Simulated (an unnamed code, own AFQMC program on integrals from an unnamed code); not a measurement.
# CH₆N+ (singlet): quantum Monte Carlo beside coupled cluster, def2-TZVP

How near does AFQMC come to the top of the ladder for CH₆N+ (singlet)?

Method: def2-TZVP, frozen cores; program: unnamed code, Gaussian basis, and an in-house AFQMC program on its integrals; all values are calculated.

The runs, in order: PBE (unrestricted); r2SCAN (unrestricted); CCSD(T) on RHF; PBE0 (unrestricted); B3LYP (unrestricted); wB97M-V (unrestricted); B2PLYP (unrestricted); CCSDT(Q) on RHF; Phaseless AFQMC, CISD trial on RHF; Phaseless AFQMC, single-determinant trial on RHF; Free-projection AFQMC, CISD trial on RHF; UHF.

**1. The geometry**

The geometry is a PBE0/def2-SVP stationary point (not a proven minimum).

8 atoms, charge 1, spin multiplicity 1.

Atoms are counted from 1 here; the program's logs count them from 0.

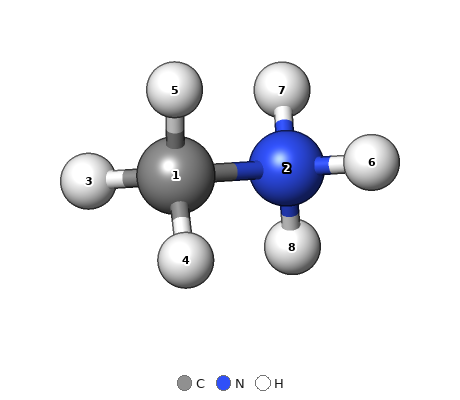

The geometry (carbon grey, nitrogen blue, hydrogen white); atoms are numbered from 1 in the order of the file.

**2. PBE (unrestricted)**

The input, in.yaml:

```yaml
crystal:
  periodic: [false, false, false]
  atoms:
    - {symbol: C, position_ang: [-0.224725, 0.292409, -0.662166]}
    - {symbol: N, position_ang: [0.217604, -0.283135, 0.641172]}
    - {symbol: H, position_ang: [-0.040663, -0.443451, -1.453923]}
    - {symbol: H, position_ang: [-1.295143, 0.522197, -0.601761]}
    - {symbol: H, position_ang: [0.347413, 1.207326, -0.856672]}
    - {symbol: H, position_ang: [0.067667, 0.370736, 1.421824]}
    - {symbol: H, position_ang: [1.219473, -0.519153, 0.637969]}
    - {symbol: H, position_ang: [-0.291616, -1.146929, 0.873557]}
basis:
  gaussian: {orbitals: def2-TZVP}
total_charge: 1
magnetization: {spin_polarized: true, initial_magnetization: 0}
hamiltonian: {xc: {name: PBE}}
output: {orbitals: {seedname: orbitals}}
```

Started as:

```bash
dft run in.yaml --threads 1 --pin off --events-out ev --progress --plain --max-ram 8192MiB --backend cpu
```

What it wrote:

```text
Functional definition: PBE
  name "PBE"
  cite "Perdew, Burke & Ernzerhof, Phys. Rev. Lett. 77, 3865 (1996) doi:10.1103/PhysRevLett.77.3865"
  parent pbe
  parameter kappa = 0.804
  parameter beta = 0.06672455060314922
  exchange = pbe_x(kappa = kappa, mu = beta*pi^2/3)
  correlation = pbe_c(beta = beta)
599 factors; their error is unknown
mean field evaluation 1: about -2597.7836 eV, gradient 6.7e1 eV
mean field evaluation 2: about -2574.1978 eV, gradient 9.3e1 eV
mean field evaluation 4: about -2615.4056 eV, gradient 6.0e0 eV
mean field evaluation 8: about -2615.5472 eV, gradient 8.7e-3 eV
mean field evaluation 16: about -2615.5197 eV, gradient 2.3e-5 eV
mean field -2615.51972757 eV, -96.1185771254 hartree, gradient 2.3e-5 eV, S^2 0.000000; 0 other end points of the search recorded, 0 dependent functions left out
reference -2615.51975631 eV, -96.1185781813 hartree; 9, 9 occupied and 89, 89 virtual orbitals, 599 factors
Total energy: -2615.51975631 eV, -96.1185781813 hartree
```

It took 1.9 s on 1 thread of AMD EPYC 7R13 (Zen 3), shared host; peak memory 0.73 GiB.

From the report: ⟨S²⟩ of the determinant 0.000 (pure singlet: 0.00).

**3. r2SCAN (unrestricted)**

in.yaml, as its differences from that of step 2:

```diff
@@ -15,3 +15,2 @@
 magnetization: {spin_polarized: true, initial_magnetization: 0}
-hamiltonian: {xc: {name: PBE}}
-output: {orbitals: {seedname: orbitals}}
+hamiltonian: {xc: {name: r2SCAN}}
```

Launched as before.

What it wrote:

```text
Functional definition: r2SCAN
  name "r2SCAN"
  cite "Furness, Kaplan, Ning, Perdew & Sun, J. Phys. Chem. Lett. 11, 8208 (2020) doi:10.1021/acs.jpclett.0c02405"
  cite "Furness, Kaplan, Ning, Perdew & Sun, J. Phys. Chem. Lett. 11, 9248 (2020) doi:10.1021/acs.jpclett.0c03077"
  parent r2scan
  parameter k0 = 0.174
  parameter k1 = 0.065
  parameter a1 = 4.9479
  exchange = r2scan_x(k0 = k0, k1 = k1, a1 = a1)
  correlation = r2scan_c
599 factors; their error is unknown
mean field evaluation 1: about -2602.6805 eV, gradient 6.1e1 eV
mean field evaluation 2: about -2592.4816 eV, gradient 7.5e1 eV
mean field evaluation 4: about -2617.3996 eV, gradient 3.7e0 eV
mean field evaluation 8: about -2617.4292 eV, gradient 3.4e-2 eV
mean field -2617.42920149 eV, -96.1887489975 hartree, gradient 1.2e-5 eV, S^2 0.000000; 0 other end points of the search recorded, 0 dependent functions left out
reference -2617.42921103 eV, -96.1887493482 hartree; 9, 9 occupied and 89, 89 virtual orbitals, 599 factors
Total energy: -2617.42921103 eV, -96.1887493482 hartree
```

Wall time 3.2 s (1 thread of AMD EPYC 7R13 (Zen 3), shared host); peak memory 0.73 GiB.

From the report: ⟨S²⟩ of the determinant 0.000 (pure singlet: 0.00).

**4. CCSD(T) on RHF**

in.yaml, as its differences from that of step 3:

```diff
@@ -14,3 +14,3 @@
 total_charge: 1
-magnetization: {spin_polarized: true, initial_magnetization: 0}
-hamiltonian: {xc: {name: r2SCAN}}
+magnetization: {spin_polarized: false}
+correlation: {method: ccsd_t, electrons: outside_noble_gas, hamiltonian_folder: ham}
```

Started as:

```bash
dft run in.yaml --threads 1 --pin off --events-out ev --progress --plain --max-ram 24576MiB --backend cuda --devices 0, --max-vram 18GiB
```

What it wrote (excerpt; [...] marks lines left out):

```text
Functional definition: HF
  name "HF"
  cite "Fock, Z. Phys. 61, 126 (1930) doi:10.1007/BF01340294"
  parent pbe
[...]
701 factors; integrals over basis functions are off by at most 1.1e-3 eV
[...]
mean field -2601.84592762 eV, -95.6160742456 hartree, gradient 2.3e-6 eV, S^2 0.000000; 0 other end points of the search recorded, 0 dependent functions left out
2 core orbitals not correlated: weight in the atoms' cores, before any rotation towards them, 1.000 or more for the frozen orbitals, at most 0.000 for the correlated occupied ones
reference -2601.84592762 eV, -95.6160742456 hartree; 7, 7 occupied and 89, 89 virtual orbitals, 701 factors
second order -10.38107454 eV of doubles, -0.00000000 eV of singles
cycle   1  -10.89997518 eV  change   -5.2e-1 eV  update   5.5e-2
[...]
cycle   7  -11.19211486 eV  change   -9.9e-6 eV  update   1.5e-5
perturbative correction -0.34356063 eV, -0.0126256204 hartree
Total energy: -2613.38160312 eV, -96.0400025009 hartree
```

Run time: 5.5 s. Hardware: 1 × NVIDIA H100 80GB HBM3 with 1 thread of AMD EPYC 7R13 (Zen 3), shared host; peak host memory 0.78 GiB.

From the report: correlation -11.5357 eV; T1 0.007; largest double amplitude 0.02.

This run also writes the integrals to the folder ham.

**5. PBE0 (unrestricted)**

in.yaml, as its differences from that of step 4:

```diff
@@ -14,3 +14,4 @@
 total_charge: 1
-magnetization: {spin_polarized: false}
-correlation: {method: ccsd_t, electrons: outside_noble_gas, hamiltonian_folder: ham}
+magnetization: {spin_polarized: true, initial_magnetization: 0}
+hamiltonian: {xc: {name: PBE0}}
+output: {orbitals: {seedname: orbitals}}
```

Started as:

```bash
dft run in.yaml --threads 1 --pin off --events-out ev --progress --plain --max-ram 8192MiB --backend cpu
```

What it wrote:

```text
Functional definition: PBE0
  name "PBE0"
  cite "Adamo & Barone, J. Chem. Phys. 110, 6158 (1999) doi:10.1063/1.478522"
  cite "Perdew, Burke & Ernzerhof, Phys. Rev. Lett. 77, 3865 (1996) doi:10.1103/PhysRevLett.77.3865"
  parent pbe
  parameter a = 0.25
  parameter kappa = 0.804
  parameter beta = 0.06672455060314922
  exchange = (1 - a)*pbe_x(kappa = kappa, mu = beta*pi^2/3) + a*exact_x
  correlation = pbe_c(beta = beta)
599 factors; their error is unknown
mean field evaluation 1: about -2604.1137 eV, gradient 5.5e1 eV
mean field evaluation 2: about -2600.1572 eV, gradient 6.1e1 eV
mean field evaluation 4: about -2615.9375 eV, gradient 2.5e0 eV
mean field evaluation 8: about -2615.9461 eV, gradient 2.8e-2 eV
mean field -2615.94613165 eV, -96.1342471862 hartree, gradient 1.5e-5 eV, S^2 0.000000; 0 other end points of the search recorded, 0 dependent functions left out
reference -2615.94615331 eV, -96.1342479823 hartree; 9, 9 occupied and 89, 89 virtual orbitals, 599 factors
Total energy: -2615.94615331 eV, -96.1342479823 hartree
```

It took 1.9 s on 1 thread of AMD EPYC 7R13 (Zen 3), shared host; peak memory 0.73 GiB.

From the report: ⟨S²⟩ of the determinant 0.000 (pure singlet: 0.00).

**6. B3LYP (unrestricted)**

in.yaml, as its differences from that of step 5:

```diff
@@ -15,3 +15,2 @@
 magnetization: {spin_polarized: true, initial_magnetization: 0}
-hamiltonian: {xc: {name: PBE0}}
-output: {orbitals: {seedname: orbitals}}
+hamiltonian: {xc: {name: B3LYP}}
```

The command is unchanged.

What it wrote:

```text
Functional definition: B3LYP
  name "B3LYP"
  cite "Stephens, Devlin, Chabalowski & Frisch, J. Phys. Chem. 98, 11623 (1994) doi:10.1021/j100096a001"
  cite "Becke, Phys. Rev. A 38, 3098 (1988) doi:10.1103/PhysRevA.38.3098"
  cite "Lee, Yang & Parr, Phys. Rev. B 37, 785 (1988) doi:10.1103/PhysRevB.37.785"
  cite "Vosko, Wilk & Nusair, Can. J. Phys. 58, 1200 (1980) doi:10.1139/p80-159"
  parameter a0 = 0.2
  parameter ax = 0.72
  parameter ac = 0.81
  exchange = (1 - a0 - ax)*slater_x + ax*b88_x + a0*exact_x
  correlation = (1 - ac)*vwn_rpa_c + ac*lyp_c
599 factors; their error is unknown
mean field evaluation 1: about -2605.2591 eV, gradient 6.0e1 eV
mean field evaluation 2: about -2596.8339 eV, gradient 7.1e1 eV
mean field evaluation 4: about -2619.2444 eV, gradient 3.4e0 eV
mean field evaluation 8: about -2619.2688 eV, gradient 3.0e-2 eV
mean field -2619.26879869 eV, -96.2563529478 hartree, gradient 2.0e-5 eV, S^2 0.000000; 0 other end points of the search recorded, 0 dependent functions left out
reference -2619.26898409 eV, -96.2563597611 hartree; 9, 9 occupied and 89, 89 virtual orbitals, 599 factors
Total energy: -2619.26898409 eV, -96.2563597611 hartree
```

It took 1.8 s on 1 thread of AMD EPYC 7R13 (Zen 3), shared host; peak memory 0.73 GiB.

From the report: ⟨S²⟩ of the determinant 0.000 (pure singlet: 0.00).

**7. wB97M-V (unrestricted)**

in.yaml, as its differences from that of step 6:

```diff
@@ -15,2 +15,3 @@
 magnetization: {spin_polarized: true, initial_magnetization: 0}
-hamiltonian: {xc: {name: B3LYP}}
+hamiltonian: {xc: {name: wB97M-V}}
+output: {orbitals: {seedname: orbitals}}
```

Same command.

What it wrote (excerpt; [...] marks lines left out):

```text
Functional definition: wB97M-V
  name "wB97M-V"
  cite "Mardirossian & Head-Gordon, J. Chem. Phys. 144, 214110 (2016) doi:10.1063/1.4952647"
  cite "Becke, J. Chem. Phys. 107, 8554 (1997) doi:10.1063/1.475007"
  cite "Vydrov & Van Voorhis, J. Chem. Phys. 133, 244103 (2010) doi:10.1063/1.3521275"
  # Of w^i u^j: cxij and so on, Table III.
[...]
  gx(w, u) = 1 - cx + cx01*u + cx10*w
  gss(w, u) = css00 + css04*u^4 + css10*w + css20*w^2 + css43*w^4*u^3
  gos(w, u) = cos00 + cos10*w + (cos20 + cos21*u)*w^2 + (cos60 + cos61*u)*w^6
[...]
      + integral(e_c_pw_mod_opposite_spin*gos(b97_w_opposite, b97_u_opposite)) + vv10(b, c)
599 factors; their error is unknown
195 factors; integrals over basis functions are off by at most 1.0e-5 eV
[...]
mean field -2617.42054831 eV, -96.1884309990 hartree, gradient 4.2e-5 eV, S^2 0.000000; 0 other end points of the search recorded, 0 dependent functions left out
reference -2617.42058271 eV, -96.1884322634 hartree; 9, 9 occupied and 89, 89 virtual orbitals, 599 factors
Total energy: -2617.42058271 eV, -96.1884322634 hartree
```

Run time: 6 s. Hardware: 1 thread of AMD EPYC 7R13 (Zen 3), shared host; peak memory 0.73 GiB.

From the report: ⟨S²⟩ of the determinant 0.000 (pure singlet: 0.00).

**8. B2PLYP (unrestricted)**

in.yaml, as its differences from that of step 7:

```diff
@@ -15,3 +15,3 @@
 magnetization: {spin_polarized: true, initial_magnetization: 0}
-hamiltonian: {xc: {name: wB97M-V}}
-output: {orbitals: {seedname: orbitals}}
+hamiltonian: {xc: {name: B2PLYP}}
+correlation: {electrons: outside_noble_gas}
```

Launched as before.

What it wrote (excerpt; [...] marks lines left out):

```text
Functional definition: B2PLYP
  name "B2PLYP"
  cite "Grimme, J. Chem. Phys. 124, 034108 (2006) doi:10.1063/1.2148954"
  cite "Becke, Phys. Rev. A 38, 3098 (1988) doi:10.1103/PhysRevA.38.3098"
  cite "Lee, Yang & Parr, Phys. Rev. B 37, 785 (1988) doi:10.1103/PhysRevB.37.785"
[...]
701 factors; integrals over basis functions are off by at most 1.1e-3 eV
[...]
mean field -2613.23368532 eV, -96.0345666222 hartree, gradient 4.4e-6 eV, S^2 0.000000; 0 other end points of the search recorded, 0 dependent functions left out
2 core orbitals not correlated: weight in the atoms' cores, before any rotation towards them, 1.000 or more for the frozen orbitals, at most 0.000 for the correlated occupied ones
reference -2613.23380281 eV, -96.0345709397 hartree; 7, 7 occupied and 89, 89 virtual orbitals, 701 factors
second order -12.44335464 eV of doubles, -0.00000000 eV of singles
Total energy: -2616.59350856 eV, -96.1580378488 hartree
```

It took 2.5 s on 1 thread of AMD EPYC 7R13 (Zen 3), shared host; peak memory 0.73 GiB.

From the report: ⟨S²⟩ of the determinant 0.000 (pure singlet: 0.00).

(Part 1 of 2 ends here.)
